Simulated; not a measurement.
Take the following structure.

```yaml
crystal:
  lattice:
    - [5.47009, 0.00000, 0.00000]
    - [0.00000, 5.47009, 0.00000]
    - [0.00000, 0.00000, 5.47009]
  atoms:
    - { symbol: Si, position: [0.25000, 0.25000, 0.25000] }
    - { symbol: Si, position: [0.50000, 0.00000, 0.50000] }
    - { symbol: Si, position: [0.25000, 0.75000, 0.75000] }
    - { symbol: Si, position: [0.50000, 0.50000, 0.00000] }
    - { symbol: Si, position: [0.75000, 0.25000, 0.75000] }
    - { symbol: Si, position: [0.00000, 0.00000, 0.00000] }
    - { symbol: Si, position: [0.75000, 0.75000, 0.25000] }
    - { symbol: Si, position: [0.00000, 0.50000, 0.50000] }
```

Summarise the structure in words.

The element is silicon. It is face-centred cubic, space group Fd-3m (No. 227). The prototype is diamond. The cell holds eight atoms. The Si atoms are each bonded to four Si in a tetrahedral arrangement at 2.37 Å. The bonds build a three-dimensional framework.

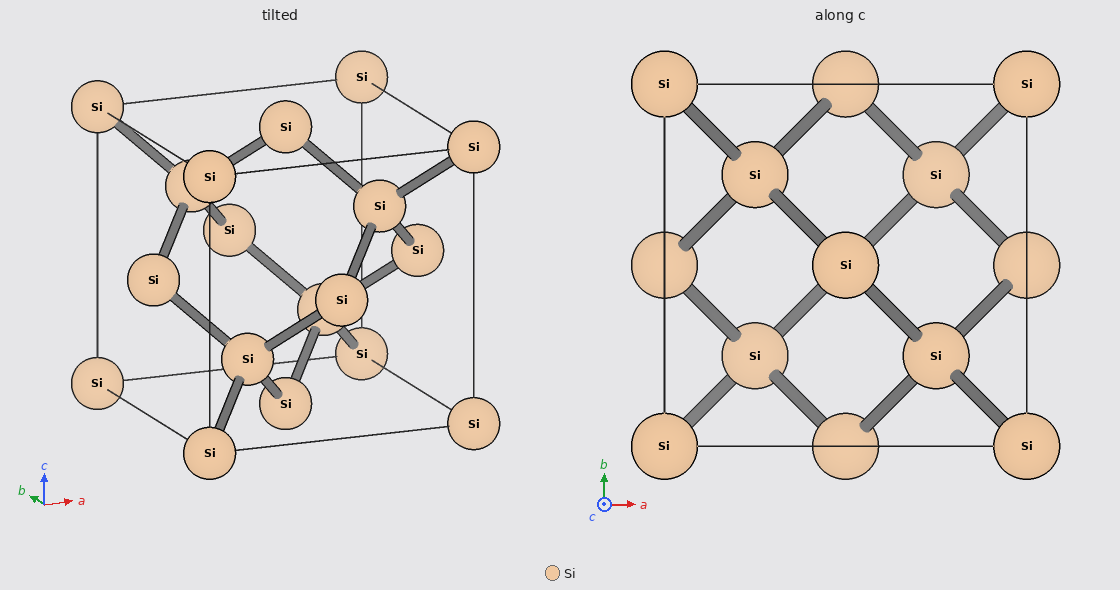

The crystal in a ball-and-stick representation, seen slightly off an axis and along the c axis. Thin lines show the conventional unit cell, with boundary atoms drawn in all their periodic places.

Origin of the cell: a structure based on an entry of the Materials Project. The picture shows the end point of a geometry optimisation with DFT PBE, scalar-relativistic, plane waves, PAW.

Timing: a run of the PBE cell relaxation behind this (2 atoms in its input) needed 2.1 s of wall time on 4 threads of Arm Neoverse N1, with a peak memory of 0.28 GiB. Command: `dft run input.yaml --threads 4 --pin off --max-ram 8192MiB --backend cpu --events-out ev --progress --plain --runs-dir out`. The host was shared, and the program was a development build.
